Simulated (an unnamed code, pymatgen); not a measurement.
# BiClO: a ladder of relaxations against experiment

The experiment: a structure determination of BiClO (doi:10.1021/cg4014366, 2014; from the Crystallography Open Database) gives coordinates of symmetry P4/nmm and, in the standard setting, a = 3.8855 Å, c = 7.3489 Å, at 293 K. Of 2 other database entries left by a screen for date, conditions and known doubts (one for each paper, copies merged, outliers from papers on other subjects dropped), 2 agree within 0.3 % on the edges; their volumes differ by +0.1 to +0.6 %. The calculations give a static lattice, without the thermal and zero-point expansion that the measured cell holds, so a cell somewhat smaller than measured can be the better one. How near does each level of theory come, and at what cost?

Program: the unnamed code. Level of theory: plane-wave DFT, scalar-relativistic, without spin-orbit coupling; levels PBEsol, LDA, r2SCAN, r2SCAN+rVV10 and PBEsol-D3(BJ), program as each step says. Results are calculated unless marked as measured.

### 1. The starting structure

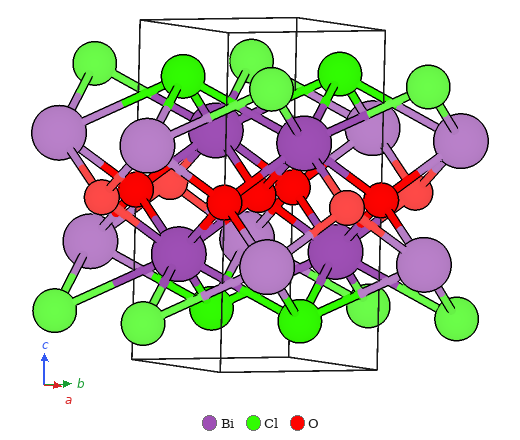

Start, viewed slightly off an axis; bismuth purple, chlorine green, oxygen red. Some periodic images of atoms are drawn too.

Structure file:

```cif
data_structure
_symmetry_space_group_name_H-M 'P 1'
_symmetry_Int_Tables_number 1
_cell_length_a 3.8855
_cell_length_b 3.8855
_cell_length_c 7.3489
_cell_angle_alpha 90.000
_cell_angle_beta 90.000
_cell_angle_gamma 90.000
_cell_volume 110.95
loop_
_atom_site_label
_atom_site_type_symbol
_atom_site_fract_x
_atom_site_fract_y
_atom_site_fract_z
_atom_site_occupancy
Bi1 Bi 0.50000 0.00000 0.32904 1
Bi2 Bi 0.00000 0.50000 0.67096 1
Cl3 Cl 0.00000 0.50000 0.14720 1
Cl4 Cl 0.50000 0.00000 0.85280 1
O5 O 0.00000 0.00000 0.50000 1
O6 O 0.50000 0.50000 0.50000 1
```

### 2. PBEsol, the base run

The work starts with PBEsol at the base settings of this series. The cutoff is 420 eV.

Contents of input.yaml:

```yaml
crystal:
  lattice:
    - [3.88551, 0.0, 0.0]
    - [0.0, 3.88551, 0.0]
    - [0.0, 0.0, 7.3489]
  atoms:
    - { symbol: Bi, position: [0.5, 0.0, 0.32904] }
    - { symbol: Bi, position: [0.0, 0.5, 0.67096] }
    - { symbol: Cl, position: [0.0, 0.5, 0.1472] }
    - { symbol: Cl, position: [0.5, 0.0, 0.8528] }
    - { symbol: O, position: [0.0, 0.0, 0.5] }
    - { symbol: O, position: [0.5, 0.5, 0.5] }
kpoints:
  mp_grid: { grid: [7, 7, 4] }
scf:
  occupations: { method: fermi_dirac, width: 0.05 }
hamiltonian:
  xc: pbesol
  pseudopotentials: { kind: paw, paw: { folder: soft_1 }, xc_functional: pbe }
relax:
  f_tol: 0.01
  max_steps: 60
  cell: { stress_tol: 0.02 }
output:
  forces: true
  stress: true
  write_density: true
  write_potential: true
  elf: true
  volumetric_format: npy
```

Command:

```console
$ dft run input.yaml --threads 4 --pin off --max-ram 10240MiB --backend cpu --events-out ev --progress --plain --runs-dir out
```

Numbers of over 12 decimals in the logs are rounded to 6 here.

What it wrote:

```text
Engine: dft, aarch64-unknown-linux-gnu
Pseudopotentials: kind: paw
Pseudopotential: Bi, paw, valence charge 15, recommended cutoff 420 eV (normal), soft_1/Bi.paw
Pseudopotential: Cl, paw, valence charge 7, recommended cutoff 420 eV (normal), soft_1/Cl.paw
Pseudopotential: O, paw, valence charge 6, recommended cutoff 420 eV (normal), soft_1/O.paw
Functional definition: PBEsol
  exchange = pbesol_x
  correlation = pbesol_c
Crystal: 6 atoms, lattice volume = 110.948 Å³
Basis set: ecut = 420 eV, 2177 PW (Γ), exchange–correlation on 54×54×100 points (8 copies of the dense FFT grid, shifted against one another)
Bands: 34, of which v1, the nominal top of the filled ones, is band 28 counted from 1 (27 counted from 0)
Symmetry: 16 space group operations
Space group: P4/nmm (ITA 129), of the structure as read, at distance tolerance 4.8e-5 Å
k-points: 30 of 196
Non-local potential: Bi, projectors of the file, l = 0: 2, l = 1: 2, l = 2: 2, l = 3: 1
Non-local potential: Cl, projectors of the file, l = 0: 2, l = 1: 2, l = 2: 1
Non-local potential: O, projectors of the file, l = 0: 2, l = 1: 2, l = 2: 1
PAW form: soft (Blöchl's): semilocal exchange-correlation on the pseudo side does not see the compensation charge
PAW frozen core: Bi, regenerated for the run's functional, and the local potential with it (the file was generated under x = pbe(κ = 0.804, μ = 0.219515), c = pbe(β = 0.066725))
PAW frozen core: Cl, regenerated for the run's functional, and the local potential with it (the file was generated under x = pbe(κ = 0.804, μ = 0.219515), c = pbe(β = 0.066725))
PAW frozen core: O, regenerated for the run's functional, and the local potential with it (the file was generated under x = pbe(κ = 0.804, μ = 0.219515), c = pbe(β = 0.066725))
PAW one-centre angular grid: Bi, 590 points (default); XC on 64 Gauss nodes
PAW one-centre angular grid: Cl, 110 points (default); XC on 64 Gauss nodes
PAW one-centre angular grid: O, 110 points (default); XC on 64 Gauss nodes
Initial density: superposition of atomic densities (chi_scale 0.1, normalization cell, long waves kept (reshape's long-wave potential 0.06 eV rms))
Initial wavefunctions: pseudopotential atomic-orbital guess
Functional: x = pbesol(κ = 0.804, μ = 0.123457), c = pbesol(β = 0.046)
SCF iter   1: F=—  HF=-27735.262115 eV  |F-HF|=—  |Δ(HF+E_count)|=         —  Δρ=3.68e-2  dr2=1.45e0  ethr=3.10e-3  ⟨swp⟩=7.1  Hψ=4715  notcnv=0
preconditioner: auto → Resta (q_TF=auto, 2.434 Å⁻¹)  ε∞=3.4  [insulator: Δε(μ)=2.335 eV  Ē_g=16.923 eV  σ=0.050 eV  W_gap=1.00  n_scr=28 (ndim 8)  ℏωp=26.4 eV  f_vac=0.004  D(μ)=0.00/eV (n_scr^D=0)  ε∞_Penn≈3.4]
SCF iter   2: F=—  HF=-27735.017579 eV  |F-HF|=—  |Δ(HF+E_count)|=   2.45e-1  Δρ=1.92e-2  dr2=4.05e-1  ethr=2.59e-3  ⟨swp⟩=3.0  Hψ=1994  notcnv=0  defer=54
SCF iter   3: F=—  HF=-27734.991969 eV  |F-HF|=—  |Δ(HF+E_count)|=   2.56e-2  Δρ=3.42e-3  dr2=1.30e-2  ethr=7.22e-4  ⟨swp⟩=3.9  Hψ=1986  notcnv=0  defer=54
SCF iter   4: F=—  HF=-27734.992181 eV  |F-HF|=—  |Δ(HF+E_count)|=   2.12e-4  Δρ=4.57e-4  dr2=1.93e-4  ethr=2.32e-5  ⟨swp⟩=2.0  Hψ=1724  notcnv=0  defer=54
SCF iter   5: F=—  HF=-27734.992303 eV  |F-HF|=—  |Δ(HF+E_count)|=   1.22e-4  Δρ=1.07e-4  dr2=1.21e-5  ethr=3.44e-7  ⟨swp⟩=2.1  Hψ=1424  notcnv=0  defer=54
SCF iter   6: F=—  HF=-27734.992259 eV  |F-HF|=—  |Δ(HF+E_count)|=   4.38e-5  Δρ=1.83e-5  dr2=3.58e-7  ethr=2.17e-8  ⟨swp⟩=2.0  Hψ=1346  notcnv=0  defer=54
SCF iter   7: F=-27734.992260 eV  HF=-27734.992260 eV  |F-HF|=1.85e-8  |Δ(HF+E_count)|=   3.32e-7  Δρ=5.65e-6  dr2=3.96e-8  ethr=1.79e-10  ⟨swp⟩=9.0  Hψ=6818  notcnv=0
SCF 1 converged in 7 iterations: F = -27734.992260 eV  dr2 = 3.96e-8
  greatest PAW one-centre occupation: 0.991 electrons in one spin orbital (limit 2), on the Bi atom at site 1 (counted from 0), in its partial waves of l = 2
relax step   1: F+E_penalty+E_count = -27734.99225960 eV  Δ(F+E_penalty+E_count) = +0.000e0 eV  max|allowed force component| = 9.034e-2 eV/Å  Δτ_max = 0.0000 Å  P = -0.215 GPa  Ω = 110.948 Å³  (7 SCF iters, dr2 threshold 1.00e-7 eV, accepted)
[...]
relax step   2: F+E_penalty+E_count = -27734.99257854 eV  Δ(F+E_penalty+E_count) = -3.189e-4 eV  max|allowed force component| = 1.483e-1 eV/Å  Δτ_max = 0.0207 Å  P = +0.176 GPa  Ω = 110.232 Å³  energy of the carried Pulay correction = +6.254e-4 eV  (6 SCF iters, dr2 threshold 5.10e-7 eV, rejected (line search))
[...]
relax step   3: F+E_penalty+E_count = -27734.99412896 eV  Δ(F+E_penalty+E_count) = -1.869e-3 eV  max|allowed force component| = 1.744e-2 eV/Å  Δτ_max = 0.0101 Å  P = -0.042 GPa  Ω = 110.686 Å³  energy of the carried Pulay correction = +2.280e-4 eV  (8 SCF iters, accepted)
[...]
relax step   4: F+E_penalty+E_count = -27734.99422869 eV  Δ(F+E_penalty+E_count) = -9.972e-5 eV  max|allowed force component| = 6.295e-3 eV/Å  Δτ_max = 0.0039 Å  P = +0.005 GPa  Ω = 110.686 Å³  energy of the carried Pulay correction = +2.284e-4 eV  (6 SCF iters, accepted)
[...]
relax step   5: F+E_penalty+E_count = -27734.99419977 eV  Δ(F+E_penalty+E_count) = +2.892e-5 eV  max|allowed force component| = 4.201e-3 eV/Å  Δτ_max = 0.0010 Å  P = -0.007 GPa  Ω = 110.762 Å³  energy of the carried Pulay correction = +1.621e-4 eV  (6 SCF iters, accepted)
[...]
relax step   6: F+E_penalty+E_count = -27734.99414171 eV  Δ(F+E_penalty+E_count) = +5.806e-5 eV  max|allowed force component| = 2.442e-4 eV/Å  Δτ_max = 0.0029 Å  P = +0.000 GPa  Ω = 110.858 Å³  energy of the carried Pulay correction = +7.789e-5 eV  (7 SCF iters, accepted)
[...]
relax step   7: F+E_penalty+E_count = -27734.99409392 eV  Δ(F+E_penalty+E_count) = +4.779e-5 eV  max|allowed force component| = 1.769e-4 eV/Å  Δτ_max = 0.0000 Å  P = -0.001 GPa  Ω = 110.858 Å³  stress off target by 8.70e-3 GPa  SCF on the basis re-selected at this cell (its energy is not comparable with the rows above)  (10 SCF iters)
basis re-selected at this cell: Δ(F+E_penalty+E_count) = +4.779e-5 eV, ΔP = -0.001 GPa vs the last step (what re-selecting the basis moved, of the pressure what is left beyond the Pulay correction that the steps carried, after the strain that the cell walked since its last selection, with what the two solves' SCF thresholds leave and, on support functions, any second-order correction that the steps lacked; it is no m [...]
SCF converged after 10 iterations
Free energy (F): -27734.994094 eV
Harris-Foulkes:  -27734.994094 eV  (|F-HF|=1.46e-11)
Internal energy: -27734.994094 eV  (E = F + TS)
E sigma→0 (E₀):  -27734.994094 eV
Fermi energy:    9.164285 eV
--- Per-component energies (eV) ---
  E_band       = -199.416948
  E_kinetic    = 1144.045276
  E_local      = -4321.180807  (includes V_loc(G=0)·N_el)
  E_nonlocal   = 992.338981
  E_hartree    = 1668.985185
  E_xc         = -658.856245
  E_vxc        = -679.853723  (∫ρ·V_xc dr)
  E_paw        = -22608.822446  (= ΣΔE_a)
  E_vpaw       = -672.739168  (= ΣTr[D̂ρ^β])
  E_aug_tail   = 0.002122  (compensation charges beyond the density's cutoff)
  E_ewald      = -3951.913189
  E_core_change = 0.407029  (= ΣΔE_core)
  E_smearing   = -0.000000  (= −TS)
  E_closure    = 0.000000  (closes the sum)
  Σ components = -27734.994094   (vs F -27734.994094, Δ=0.00e0)
--- Forces (eV/Å), atoms counted from 1 ---
  atom   1  Bi     0.00000000     0.00000000    -0.00017692
  atom   2  Bi     0.00000000     0.00000000     0.00017692
  atom   3  Cl     0.00000000     0.00000000     0.00005848
  atom   4  Cl     0.00000000     0.00000000    -0.00005848
  atom   5  O      0.00000000     0.00000000     0.00000000
  atom   6  O      0.00000000     0.00000000    -0.00000000
  max |Σ_I F_I| component: 0.00e0 eV/Å
--- Stress (GPa, compression-positive) ---
       -0.005619       0.000000       0.000000
        0.000000      -0.005619       0.000000
        0.000000       0.000000       0.008705
  P = ⅓ Tr σ = -0.0008 GPa (-0.008 kbar)
--- Band table (eV; the first three rows and the last of 30) ---
  k-point 0: bands = [... 24 lower, 6.7372, 6.7372, 6.8600, 7.0329, 10.8854, 11.5679, 13.1642, 13.1642, ... 2 higher]
  k-point 1: bands = [... 24 lower, 6.8616, 6.8616, 7.1000, 7.2714, 10.6186, 11.1877, 13.1680, 13.1680, ... 2 higher]
  k-point 2: bands = [... 24 lower, 6.9837, 6.9837, 7.4251, 7.4419, 10.3660, 10.7822, 13.1725, 13.1725, ... 2 higher]
  k-point 29: bands = [... 24 lower, 6.5541, 6.6645, 7.0500, 7.1794, 11.9796, 12.4631, 13.7061, 14.0098, ... 2 higher]
--- Relaxed structure (6 steps of the walk, 5 accepted, 1 SCFs on fresh bases) ---
  F+E_penalty+E_count = -27734.99409392 eV   max|allowed force component| = 1.769e-4 eV/Å   (the final SCF, on the basis selected at the relaxed cell)
  cell:  # Å, volume = 110.8583 Å³
    - [3.879409, 0, 0.0]
    - [0, 3.879409, 0.0]
    - [0.0, 0.0, 7.366089]
  atoms:
    - { symbol: Bi, position: [0.500000, 0, 0.328773] }
    - { symbol: Bi, position: [0, 0.500000, 0.671227] }
    - { symbol: Cl, position: [0, 0.500000, 0.149618] }
    - { symbol: Cl, position: [0.500000, 0, 0.850382] }
    - { symbol: O, position: [0, 0, 0.500000] }
    - { symbol: O, position: [0.500000, 0.500000, 0.500000] }
```

Run time: 13 s. Hardware: 4 threads of Arm Neoverse V1, shared host; peak memory 0.47 GiB.

The PAW files were generated with PBE; the program regenerates their frozen core and local potential for this functional.

Step by step:

```
step  energy less that of the first step (eV)  largest force component (eV/Å)  pressure (GPa)  volume (Å³)
   1                                   0.0000                          0.0903           -0.22       110.95
   2                                  -0.0003                          0.1483            0.18       110.23
   3                                  -0.0019                          0.0174           -0.04       110.69
   4                                  -0.0020                          0.0063            0.00       110.69
   5                                  -0.0019                          0.0042           -0.01       110.76
   6                                  -0.0019                          0.0002            0.00       110.86
  7*                                  -0.0018                          0.0002            0.00       110.86
```

Relaxation steps marked * repeat the geometry before them on a plane-wave basis chosen anew for their cell, so energy and pressure can jump there. Relaxation step 2 was tried and not accepted.

The run keeps the 16 symmetry operations that it works with, so distortions that break them were not tested.

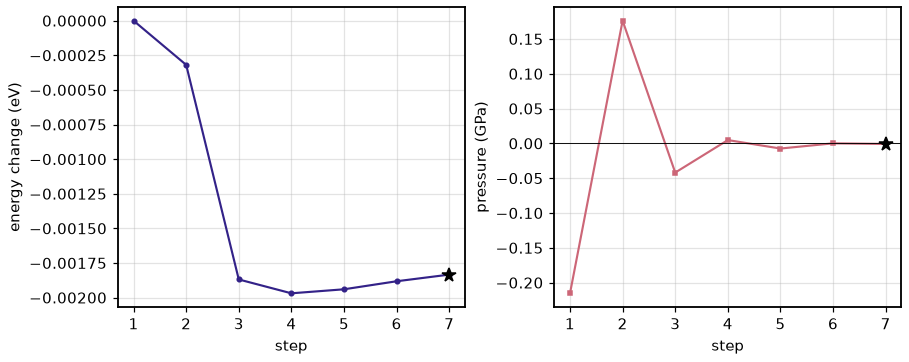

Energy and pressure along the relaxation. Stars mark steps on a basis chosen anew.

| conventional cell, symmetrised | before | after | change |
| --- | --- | --- | --- |
| a (Å) | 3.886 | 3.879 | -0.2 % |
| b (Å) | 3.886 | 3.879 | -0.2 % |
| c (Å) | 7.349 | 7.366 | +0.2 % |
| volume (Å³/atom) | 18.49 | 18.48 | -0.1 % |

The atoms that moved most (Å, as changes of fractional coordinates times the final cell):

| atom | dx | dy | dz | length |
| --- | --- | --- | --- | --- |
| Cl4 | 0.000 | 0.000 | -0.018 | 0.018 |
| Cl3 | 0.000 | 0.000 | 0.018 | 0.018 |

Final coordinates:

```xyz
6
Lattice="3.8794 0.0000 0.0000 0.0000 3.8794 0.0000 0.0000 0.0000 7.3661" Properties=species:S:1:pos:R:3 pbc="T T T"
Bi    1.9397    0.0000    2.4218
Bi    0.0000    1.9397    4.9443
Cl    0.0000    1.9397    1.1021
Cl    1.9397    0.0000    6.2640
O     0.0000    0.0000    3.6830
O     1.9397    1.9397    3.6830
```

Conventional cell: a = 3.8794 Å (-0.16 %), c = 7.3661 Å (+0.23 %); volume 18.476 Å³ an atom.

PBEsol: volume error -0.1 %.

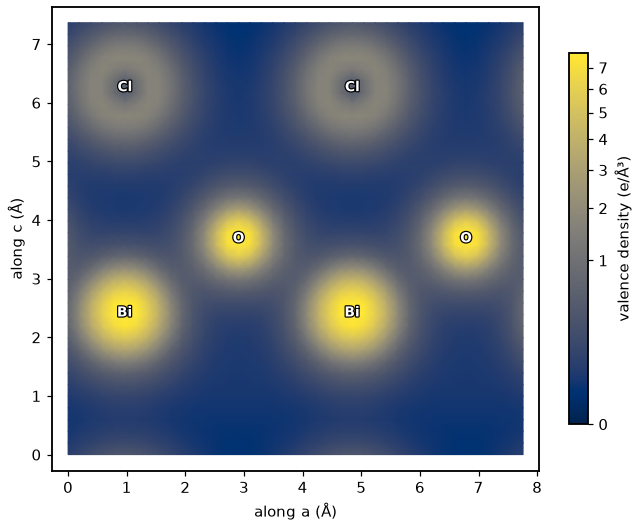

Valence density in the ac plane at fractional y = 0.000, with atoms of Bi and Cl and O within 0.2 Å of it. It is the smooth field of the valence electrons, not physical close to the nuclei. The map starts off the cell's origin, so that atoms lie inside it. The colour scale is stretched toward low values.

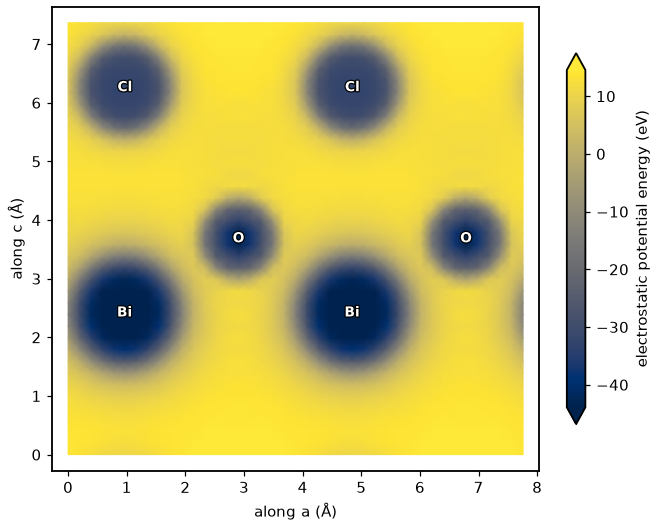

Electrostatic potential energy in the ac plane at fractional y = 0.000, with atoms of Bi and Cl and O within 0.2 Å of it. With pseudopotentials it is smooth inside the atoms' cores, unlike the true potential. The map starts off the cell's origin, so that atoms lie inside it.

### 3. LDA

The local density approximation comes next; it usually gives cells that are too small.

input.yaml, as its differences from that of step 2:

```diff
@@ -17,3 +17,3 @@
 hamiltonian:
-  xc: pbesol
+  xc: lda
   pseudopotentials: { kind: paw, paw: { folder: soft_1 }, xc_functional: pbe }
@@ -26,5 +26 @@
   stress: true
-  write_density: true
-  write_potential: true
-  elf: true
-  volumetric_format: npy
```

What it wrote:

```text
[...]
Crystal: 6 atoms, lattice volume = 110.948 Å³
Basis set: ecut = 420 eV, 2177 PW (Γ)
Bands: 34, of which v1, the nominal top of the filled ones, is band 28 counted from 1 (27 counted from 0)
Symmetry: 16 space group operations
[...]
k-points: 30 of 196
[...]
cell:  # Å, volume = 106.2853 Å³
    - [3.850547, 0, 0.0]
    - [0, 3.850547, 0.0]
    - [0.0, 0.0, 7.168502]
  atoms:
    - { symbol: Bi, position: [0.5, 0, 0.325371] }
    - { symbol: Bi, position: [0, 0.5, 0.674629] }
    - { symbol: Cl, position: [0, 0.5, 0.144823] }
    - { symbol: Cl, position: [0.5, 0, 0.855177] }
    - { symbol: O, position: [0, 0, 0.5] }
    - { symbol: O, position: [0.5, 0.5, 0.5] }
[key lines of the parts left out:]
SCF converged after 9 iterations
Free energy (F): -27377.191053 eV
Fermi energy:    9.640511 eV
P = ⅓ Tr σ = -0.0034 GPa (-0.034 kbar)
```

Run time: 14 s. Hardware: 4 threads; peak memory 0.45 GiB; 51 s of CPU time.

Conventional cell: a = 3.8506 Å (-0.90 %), c = 7.1685 Å (-2.45 %); volume 17.714 Å³ an atom.

LDA: volume error -4.2 %, against -0.1 % for PBEsol; the edges move by 2.68 % at most.

### 4. r2SCAN

The meta-GGA r2SCAN adds the kinetic-energy density and is more flexible than a GGA; it wants a higher cutoff. The cutoff is 500 eV.

input.yaml, as its differences from that of step 3:

```diff
@@ -17,4 +17,4 @@
 hamiltonian:
-  xc: lda
-  pseudopotentials: { kind: paw, paw: { folder: soft_1 }, xc_functional: pbe }
+  xc: r2scan
+  pseudopotentials: { kind: paw, paw: { folder: soft_1 } }
 relax:
```

What it wrote:

```text
[...]
Crystal: 6 atoms, lattice volume = 110.948 Å³
Basis set: ecut = 500 eV, 2787 PW (Γ), exchange–correlation on 120×120×216 points (64 copies of the dense FFT grid, shifted against one another)
Bands: 34, of which v1, the nominal top of the filled ones, is band 28 counted from 1 (27 counted from 0)
Symmetry: 16 space group operations
[...]
k-points: 30 of 196
[...]
cell:  # Å, volume = 114.9495 Å³
    - [3.894333, 0, 0.0]
    - [0, 3.894333, 0.0]
    - [0.0, 0.0, 7.579509]
  atoms:
    - { symbol: Bi, position: [0.5, 0, 0.334267] }
    - { symbol: Bi, position: [0, 0.5, 0.665733] }
    - { symbol: Cl, position: [0, 0.5, 0.155323] }
    - { symbol: Cl, position: [0.5, 0, 0.844677] }
    - { symbol: O, position: [0, 0, 0.500000] }
    - { symbol: O, position: [0.5, 0.5, 0.500000] }
[key lines of the parts left out:]
SCF converged after 7 iterations
Free energy (F): -28134.156571 eV
Fermi energy:    8.677734 eV
P = ⅓ Tr σ = -0.0057 GPa (-0.057 kbar)
```

The job ended after 26 s (4 threads; peak memory 0.7 GiB; 1.7 min of CPU time).

The PAW files were generated with PBE; the program regenerates their frozen core for this functional.

Conventional cell: a = 3.8943 Å (+0.23 %), c = 7.5795 Å (+3.14 %); volume 19.158 Å³ an atom.

r2SCAN: volume error +3.6 %, against -0.1 % for PBEsol; the edges move by 2.90 % at most.

(Continued in part 2 of 2.)

[Logs are printed without paths, hosts, clocks, repeated set-up lines and the standing remarks that a program may print on its own settings, such as how far it seeks lower states.]

[Hosts, paths, dates, database ids (printed as entryN), source tags and the programs' standing remarks are cut or masked in the printed files.]

[Quantum ESPRESSO's closing line is left out.]
